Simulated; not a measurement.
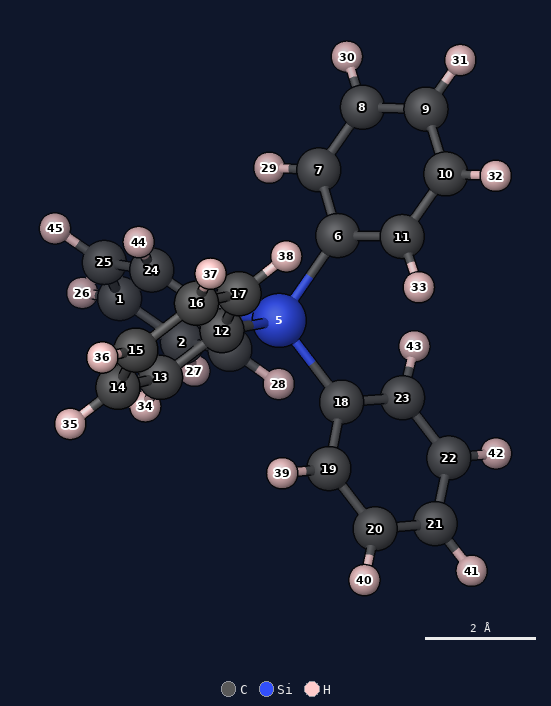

**Figure 1.** The structure as given in the input (ball-and-stick view, seen at a tilt; atoms are numbered from 1 in the order of the input).

# Run report: C24H20Si (charge +1), geometry relaxation (part 1 of 4)

System: C24H20Si (tetraphenylsilane), charge +1, multiplicity 2.
Method: UKS PBE-D4/def2-SVP.

The geometry: PBE-D4/def2-SVP start. Figures and captions count atoms from 1; the log counts them from 0 in places.

**Output**
```
Functional definition: PBE
  name "PBE"
  cite "Perdew, Burke & Ernzerhof, Phys. Rev. Lett. 77, 3865 (1996) doi:10.1103/PhysRevLett.77.3865"
  parent pbe
  parameter kappa = 0.804
  parameter beta = 0.06672455060314922
  exchange = pbe_x(kappa = kappa, mu = beta*pi^2/3)
  correlation = pbe_c(beta = beta)
these checks for a lower state are left out or cut short: stability, starts, cluster_reference, orbital_swaps, neighbouring_geometries, increment
2288 factors; integrals over basis functions are off by at most 2.2e-1 eV
mean field evaluation 1: about -32985.6005 eV, gradient 8.4e1 eV
mean field evaluation 2: about -32942.1587 eV, gradient 1.2e2 eV
mean field evaluation 4: about -33023.7048 eV, gradient 2.5e1 eV
mean field evaluation 8: about -33026.2902 eV, gradient 1.1e1 eV
mean field evaluation 16: about -33027.4523 eV, gradient 6.7e-2 eV
mean field -33027.47989229 eV, -1213.7374992116 hartree, gradient 2.1e-6 eV, S^2 0.751911; 0 other end points of the search recorded, 0 dependent functions left out
the calculation of the forces begins
reference -33027.47997124 eV, -1213.7375021130 hartree; 89, 88 occupied and 365, 366 virtual orbitals, 2288 factors
relax step   1: F+E_penalty+E_count = -33029.33594258 eV  Δ(F+E_penalty+E_count) = +0.000e0 eV  max|allowed force component| = 5.360e-1 eV/Å  Δτ_max = 0.0000 Å  (126 SCF iters, accepted)
these checks for a lower state are left out or cut short: stability, starts, cluster_reference, orbital_swaps, neighbouring_geometries, increment
2288 factors; integrals over basis functions are off by at most 2.2e-1 eV
mean field evaluation 32: about -33027.5375 eV, gradient 1.3e-1 eV
mean field -33027.52492653 eV, -1213.7391541897 hartree, gradient 2.1e-6 eV, S^2 0.751949; 0 other end points of the search recorded, 0 dependent functions left out
[... from here on the field's lines of each further geometry are left out, up to the last ...]
relax step   2: F+E_penalty+E_count = -33029.38171356 eV  Δ(F+E_penalty+E_count) = -4.577e-2 eV  max|allowed force component| = 2.390e-1 eV/Å  Δτ_max = 0.0722 Å  (40 SCF iters, accepted)
relax step   3: F+E_penalty+E_count = -33029.39248721 eV  Δ(F+E_penalty+E_count) = -1.077e-2 eV  max|allowed force component| = 1.132e-1 eV/Å  Δτ_max = 0.0334 Å  (34 SCF iters, accepted)
relax step   4: F+E_penalty+E_count = -33029.39657681 eV  Δ(F+E_penalty+E_count) = -4.090e-3 eV  max|allowed force component| = 4.580e-2 eV/Å  Δτ_max = 0.0404 Å  (33 SCF iters, accepted)
relax step   5: F+E_penalty+E_count = -33029.40116524 eV  Δ(F+E_penalty+E_count) = -4.588e-3 eV  max|allowed force component| = 8.280e-2 eV/Å  Δτ_max = 0.0857 Å  (34 SCF iters, accepted)
relax step   6: F+E_penalty+E_count = -33029.40498734 eV  Δ(F+E_penalty+E_count) = -3.822e-3 eV  max|allowed force component| = 9.517e-2 eV/Å  Δτ_max = 0.0899 Å  (32 SCF iters, accepted)
relax step   7: F+E_penalty+E_count = -33029.40861153 eV  Δ(F+E_penalty+E_count) = -3.624e-3 eV  max|allowed force component| = 9.111e-2 eV/Å  Δτ_max = 0.0823 Å  (34 SCF iters, accepted)
relax step   8: F+E_penalty+E_count = -33029.41201259 eV  Δ(F+E_penalty+E_count) = -3.401e-3 eV  max|allowed force component| = 7.340e-2 eV/Å  Δτ_max = 0.0773 Å  (28 SCF iters, accepted)
relax step   9: F+E_penalty+E_count = -33029.41451900 eV  Δ(F+E_penalty+E_count) = -2.506e-3 eV  max|allowed force component| = 7.972e-2 eV/Å  Δτ_max = 0.0929 Å  (32 SCF iters, accepted)
relax step  10: F+E_penalty+E_count = -33029.41560187 eV  Δ(F+E_penalty+E_count) = -1.083e-3 eV  max|allowed force component| = 7.733e-2 eV/Å  Δτ_max = 0.0725 Å  (28 SCF iters, accepted)
relax step  11: F+E_penalty+E_count = -33029.41764533 eV  Δ(F+E_penalty+E_count) = -2.043e-3 eV  max|allowed force component| = 5.724e-2 eV/Å  Δτ_max = 0.0240 Å  (28 SCF iters, accepted)
relax step  12: F+E_penalty+E_count = -33029.41913661 eV  Δ(F+E_penalty+E_count) = -1.491e-3 eV  max|allowed force component| = 3.224e-2 eV/Å  Δτ_max = 0.0361 Å  (28 SCF iters, accepted)
relax step  13: F+E_penalty+E_count = -33029.42001928 eV  Δ(F+E_penalty+E_count) = -8.827e-4 eV  max|allowed force component| = 1.651e-2 eV/Å  Δτ_max = 0.0502 Å  (28 SCF iters, accepted)
relax step  14: F+E_penalty+E_count = -33029.42061450 eV  Δ(F+E_penalty+E_count) = -5.952e-4 eV  max|allowed force component| = 3.423e-2 eV/Å  Δτ_max = 0.0885 Å  (31 SCF iters, accepted)
relax step  15: F+E_penalty+E_count = -33029.42092271 eV  Δ(F+E_penalty+E_count) = -3.082e-4 eV  max|allowed force component| = 1.727e-2 eV/Å  Δτ_max = 0.0096 Å  (22 SCF iters, accepted)
the calculation of the forces begins
reference -33027.56304481 eV, -1213.7405550103 hartree; 89, 88 occupied and 365, 366 virtual orbitals, 2288 factors
relax step  16: F+E_penalty+E_count = -33029.42126704 eV  Δ(F+E_penalty+E_count) = -3.443e-4 eV  max|allowed force component| = 6.457e-3 eV/Å  Δτ_max = 0.0390 Å  (28 SCF iters, accepted)
these checks for a lower state are left out or cut short: stability, starts, cluster_reference, orbital_swaps, neighbouring_geometries, increment
2288 factors; integrals over basis functions are off by at most 2.2e-1 eV
mean field -33027.56330283 eV, -1213.7405644927 hartree, gradient 4.4e-6 eV, S^2 0.752033; 0 other end points of the search recorded, 0 dependent functions left out
the calculation of the forces begins
reference -33027.56338207 eV, -1213.7405674045 hartree; 89, 88 occupied and 365, 366 virtual orbitals, 2288 factors
relax step  17: F+E_penalty+E_count = -33029.42143020 eV  Δ(F+E_penalty+E_count) = -1.632e-4 eV  max|allowed force component| = 5.450e-3 eV/Å  Δτ_max = 0.0414 Å  (27 SCF iters, accepted)
```

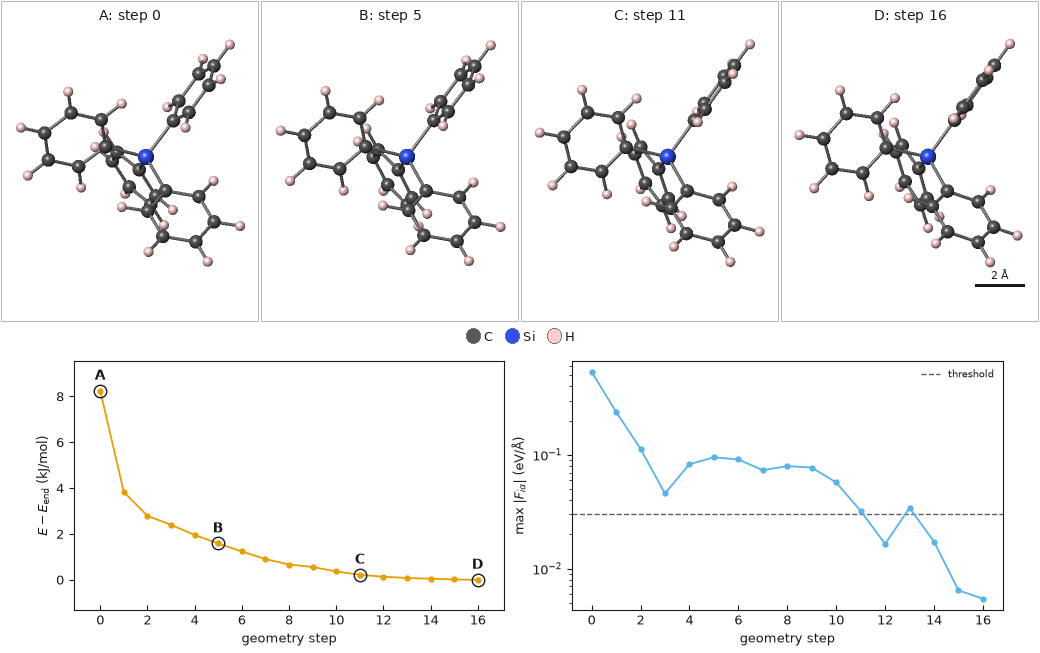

**Figure 2.** Frames of the relaxation (ball-and-stick view, seen at a tilt) above the curves, on which the letters mark them (the first geometry is step 0 here and step 1 in the log).

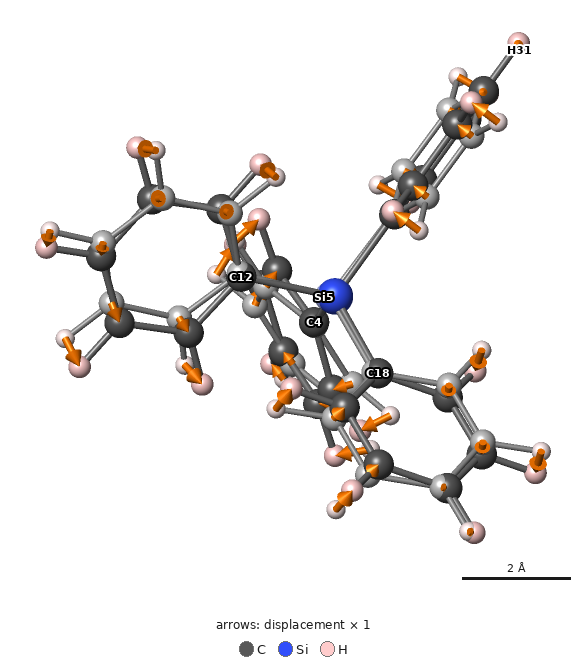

**Figure 3.** Start (faint) and end (solid) with the displacements as orange arrows, at true length (ball-and-stick view, seen at a tilt). The two geometries are laid on each other by the best rigid fit. The largest moves after the best rigid fit, 0.67 Å, are those of H27 and H29. Largest moves by element: H 0.67 Å, C 0.43 Å, Si 0.10 Å. Among the contacts that change: Si5–C18 1.893 → 1.879 Å, C12–C13 1.415 → 1.426 Å, C15–C16 1.404 → 1.414 Å, C18–C19 1.412 → 1.420 Å. Among the angles that change: C4–Si5–C12 108.2° → 101.4°. The energy falls by 8.25 kJ/mol in 16 geometry steps. Largest force component: 0.54 eV/Å at the start, 0.0054 eV/Å at the end. (Atoms are counted from 1 in the order of the input.)

```
Total energy: -33029.42150944 eV, -1213.8088523257 hartree
Atom 0 at     4.449696    -1.233993     0.602117 Å, force    -0.003089     0.000644     0.000846 eV/Å
Atom 1 at     3.548568    -2.185892     0.072371 Å, force     0.003413     0.001653    -0.000584 eV/Å
Atom 2 at     2.204619    -1.848261    -0.137955 Å, force    -0.002181     0.002146     0.000129 eV/Å
Atom 3 at     1.734957    -0.564655     0.216130 Å, force     0.005450    -0.001198     0.002370 eV/Å
Atom 4 at    -0.081926    -0.039755     0.041944 Å, force    -0.000639    -0.000108     0.000139 eV/Å
Atom 5 at    -0.806075     0.458610     1.703082 Å, force    -0.000787     0.000778     0.001339 eV/Å
Atom 6 at    -0.073232     0.361811     2.915311 Å, force    -0.001097    -0.002080    -0.002864 eV/Å
Atom 7 at    -0.650943     0.742752     4.131258 Å, force    -0.003248     0.001793    -0.000206 eV/Å
Atom 8 at    -1.976103     1.220107     4.159112 Å, force     0.000359     0.000128    -0.000698 eV/Å
Atom 9 at    -2.724770     1.312036     2.966702 Å, force     0.002599    -0.001111     0.002745 eV/Å
Atom 10 at    -2.146113     0.932161     1.752803 Å, force     0.002355    -0.000473    -0.001605 eV/Å
Atom 11 at     0.067907     1.451841    -1.124137 Å, force    -0.000473     0.003301    -0.004841 eV/Å
Atom 12 at     0.678952     1.243904    -2.395290 Å, force     0.000512    -0.002143     0.003949 eV/Å
Atom 13 at     0.760303     2.284899    -3.329695 Å, force    -0.002710     0.003355    -0.000365 eV/Å
Atom 14 at     0.281563     3.559771    -2.988998 Å, force    -0.001128    -0.002732     0.001347 eV/Å
Atom 15 at    -0.291506     3.788000    -1.716872 Å, force     0.002625     0.001230    -0.002488 eV/Å
Atom 16 at    -0.380154     2.746620    -0.782996 Å, force     0.000687    -0.002946     0.000712 eV/Å
Atom 17 at    -1.117707    -1.403561    -0.732334 Å, force    -0.000661    -0.001509    -0.000670 eV/Å
Atom 18 at    -1.750206    -1.258299    -1.995200 Å, force     0.000281     0.001611     0.003586 eV/Å
Atom 19 at    -2.512881    -2.299239    -2.535726 Å, force     0.000109    -0.003414     0.001721 eV/Å
Atom 20 at    -2.664618    -3.502726    -1.819310 Å, force     0.000751     0.000458     0.000343 eV/Å
Atom 21 at    -2.054148    -3.661609    -0.557187 Å, force    -0.001823     0.001535    -0.003530 eV/Å
Atom 22 at    -1.291776    -2.621471    -0.019043 Å, force     0.001575     0.002567    -0.000435 eV/Å
Atom 23 at     2.661528     0.398151     0.713015 Å, force    -0.003944     0.000672    -0.002266 eV/Å
Atom 24 at     4.003128     0.056148     0.928771 Å, force     0.001536    -0.003832     0.000990 eV/Å
Atom 25 at     5.507169    -1.503747     0.744852 Å, force    -0.000705     0.000261    -0.000309 eV/Å
Atom 26 at     3.901224    -3.202341    -0.160650 Å, force    -0.000354     0.003519     0.001518 eV/Å
Atom 27 at     1.512027    -2.601070    -0.544000 Å, force     0.001198     0.003515     0.000950 eV/Å
Atom 28 at     0.957273    -0.027260     2.903950 Å, force    -0.005136     0.002461    -0.000867 eV/Å
Atom 29 at    -0.076936     0.659779     5.066398 Å, force    -0.003579     0.000666    -0.004063 eV/Å
Atom 30 at    -2.432766     1.515162     5.116120 Å, force     0.000110    -0.000450    -0.000149 eV/Å
Atom 31 at    -3.760980     1.681332     2.995489 Å, force     0.005029    -0.001659     0.000998 eV/Å
Atom 32 at    -2.740265     1.002895     0.826724 Å, force     0.003756    -0.001076     0.004276 eV/Å
Atom 33 at     1.094041     0.255610    -2.650967 Å, force    -0.001650     0.002787     0.001155 eV/Å
Atom 34 at     1.220893     2.109140    -4.313320 Å, force    -0.001511     0.001548     0.003023 eV/Å
Atom 35 at     0.363943     4.389522    -3.707411 Å, force     0.000147    -0.000500     0.000607 eV/Å
Atom 36 at    -0.684793     4.784877    -1.465082 Å, force     0.001248    -0.003156    -0.001893 eV/Å
Atom 37 at    -0.835275     2.935994     0.201013 Å, force     0.002088    -0.001927    -0.002629 eV/Å
Atom 38 at    -1.650931    -0.313717    -2.553201 Å, force     0.000482    -0.004891     0.003354 eV/Å
Atom 39 at    -3.003229    -2.175893    -3.513072 Å, force     0.001966    -0.001490     0.005023 eV/Å
Atom 40 at    -3.268701    -4.320071    -2.241794 Å, force    -0.000174     0.000406     0.000177 eV/Å
Atom 41 at    -2.180145    -4.602323    -0.000292 Å, force    -0.000076     0.004201    -0.003619 eV/Å
Atom 42 at    -0.822291    -2.752803     0.969888 Å, force    -0.002317     0.001765    -0.005123 eV/Å
Atom 43 at     2.324444     1.424421     0.931037 Å, force     0.000491    -0.003313    -0.000593 eV/Å
Atom 44 at     4.706237     0.803168     1.326449 Å, force    -0.001484    -0.002994    -0.001497 eV/Å
Dipole moment:     0.112991     0.055556    -0.057261 e Å
Checks for a lower state left out: stability, starts, cluster_reference, orbital_swaps, neighbouring_geometries, increment
```

**Trajectory as extended XYZ (Å, eV, eV/Å), 17 frames, from step=1 to step=17**
```
45
Properties=species:S:1:pos:R:3:forces:R:3 step=1 energy=-33029.33594
C     4.4355   -1.5218    0.5815    0.2498   0.3688   0.0290
C     3.4036   -2.4506    0.3744   -0.2785  -0.1947  -0.0515
C     2.0842   -2.0073    0.1905   -0.2140  -0.0488  -0.2323
C     1.7709   -0.6304    0.2083   -0.0774  -0.3503  -0.0034
Si   -0.0012   -0.0002   -0.0005   -0.3403  -0.1660   0.1698
C    -0.7314    0.4553    1.6848    0.3439  -0.0335  -0.1138
C     0.0814    0.6871    2.8161    0.1582   0.0766   0.2179
C    -0.4830    1.0491    4.0496    0.5360  -0.0742  -0.1767
C    -1.8745    1.1874    4.1731   -0.3328   0.0484   0.0324
C    -2.6997    0.9592    3.0599   -0.1518  -0.1213  -0.2051
C    -2.1317    0.5934    1.8299   -0.5246   0.0936   0.1567
C     0.0404    1.5224   -1.1234   -0.2545   0.1871   0.1714
C     0.8625    1.5236   -2.2745    0.3333  -0.0632  -0.2629
C     0.8936    2.6270   -3.1411   -0.0929   0.0631  -0.1575
C     0.1050    3.7562   -2.8669    0.3063  -0.0953  -0.3098
C    -0.7130    3.7752   -1.7263   -0.1848  -0.0331   0.2840
C    -0.7443    2.6675   -0.8642    0.0548  -0.0363   0.3135
C    -1.0833   -1.3479   -0.7714    0.1725   0.2845  -0.1417
C    -1.4205   -1.3454   -2.1428   -0.0440  -0.0215  -0.2792
C    -2.2035   -2.3708   -2.6964    0.2504   0.4629  -0.2203
C    -2.6632   -3.4208   -1.8860   -0.1023  -0.2613   0.1834
C    -2.3398   -3.4402   -0.5195    0.0085   0.0524   0.2817
C    -1.5605   -2.4110    0.0308   -0.2197  -0.4606   0.2188
C     2.8247    0.2910    0.4119    0.2526   0.3487  -0.0317
C     4.1442   -0.1481    0.6007    0.1120  -0.0477   0.1460
H     5.4710   -1.8684    0.7228   -0.0152   0.0104  -0.0304
H     3.6283   -3.5283    0.3508   -0.0280   0.0093   0.0735
H     1.2844   -2.7466    0.0219    0.0576   0.0010   0.0068
H     1.1747    0.5748    2.7342   -0.0227  -0.0016   0.0369
H     0.1676    1.2195    4.9215   -0.0135  -0.0226  -0.0133
H    -2.3183    1.4680    5.1410    0.0063   0.0119  -0.0197
H    -3.7923    1.0609    3.1525    0.0323  -0.0027  -0.0021
H    -2.7924    0.4031    0.9682   -0.0216   0.0554  -0.0099
H     1.4974    0.6497   -2.4943    0.0360   0.0375  -0.0033
H     1.5410    2.6086   -4.0317   -0.0113  -0.0054   0.0313
H     0.1330    4.6259   -3.5417    0.0213  -0.0073   0.0268
H    -1.3276    4.6612   -1.5033   -0.0527  -0.0493  -0.0327
H    -1.3853    2.6980    0.0318    0.0153   0.0360  -0.0428
H    -1.0718   -0.5233   -2.7885   -0.0343  -0.0249  -0.0082
H    -2.4608   -2.3472   -3.7668   -0.0103   0.0103   0.0249
H    -3.2801   -4.2236   -2.3186    0.0230   0.0023   0.0044
H    -2.7023   -4.2584    0.1220    0.0109   0.0233  -0.0192
H    -1.3265   -2.4316    1.1079    0.0357  -0.0462   0.0028
H     2.6128    1.3728    0.4143    0.0390  -0.0015  -0.0324
H     4.9506    0.5852    0.7576   -0.0288  -0.0140  -0.0119
```

Time and hardware: the PBE-D4/def2-SVP relaxation behind this (45 atoms in its input) took 98 s of wall time on one NVIDIA H100 GPU, with 2 threads of AMD EPYC 7R13. Launch command: `dft run in.yaml --threads 2 --pin off --events-out ev --progress --plain --max-ram 32768MiB --backend cuda --devices 0, --max-vram 18GiB`. The host and GPU were shared with other jobs. The program was a development build.
